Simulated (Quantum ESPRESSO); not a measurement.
# Band structure of BeTe

BeTe in the cubic space group F4̄3m, with a = 5.663 Å. The bands below were calculated in Quantum ESPRESSO with the PBE functional (a plane-wave cutoff of 1197 eV). Dots are the computed points. Zero is the top of the valence band.

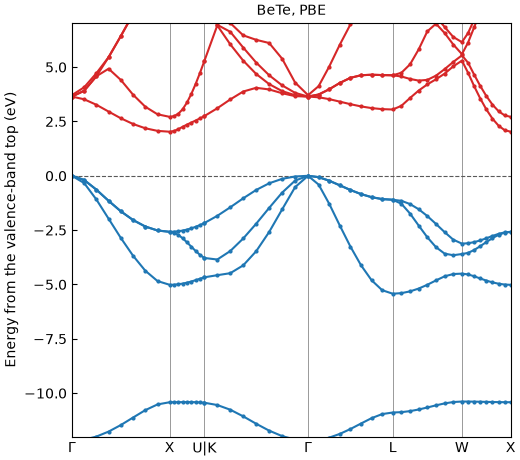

On the lines shown, the highest filled state is at Γ, the lowest empty one at X. The gap between them is 2.03 eV and indirect; the smallest vertical gap is 3.64 eV, at Γ. The uppermost set of filled bands, three in number, spans 5.4 eV on these lines. Gaps from PBE tend to fall short of measured ones, often by a third or more. The run leaves out spin–orbit coupling, which for Te splits and shifts bands noticeably.

| point | highest filled (eV) | lowest empty (eV) | difference (eV) |
| --- | --- | --- | --- |
| Γ | 0.00 | 3.64 | 3.64 |
| X | −2.58 | 2.03 | 4.60 |
| U | −2.17 | 2.75 | 4.92 |
| K | −2.17 | 2.75 | 4.92 |
| L | −1.10 | 3.05 | 4.15 |
| W | −3.12 | 5.30 | 8.42 |

Wall times in the study that this comes from, which may hold more runs than are used here (Quantum ESPRESSO's pw.x, PBE, BeTe, 2 atoms, cutoff 88 Ry), all on 4 MPI ranks of Arm Neoverse V2, shared host:

| run | k-mesh | wall time |
| --- | --- | --- |
| SCF | 6×6×6 | 5.5 s |
| bands at fixed density | – | 4.5 s |

Each time is that of one step. Some steps read the files of earlier runs, which need not all be listed here.

[This study's Quantum ESPRESSO runs used version 7.5.]
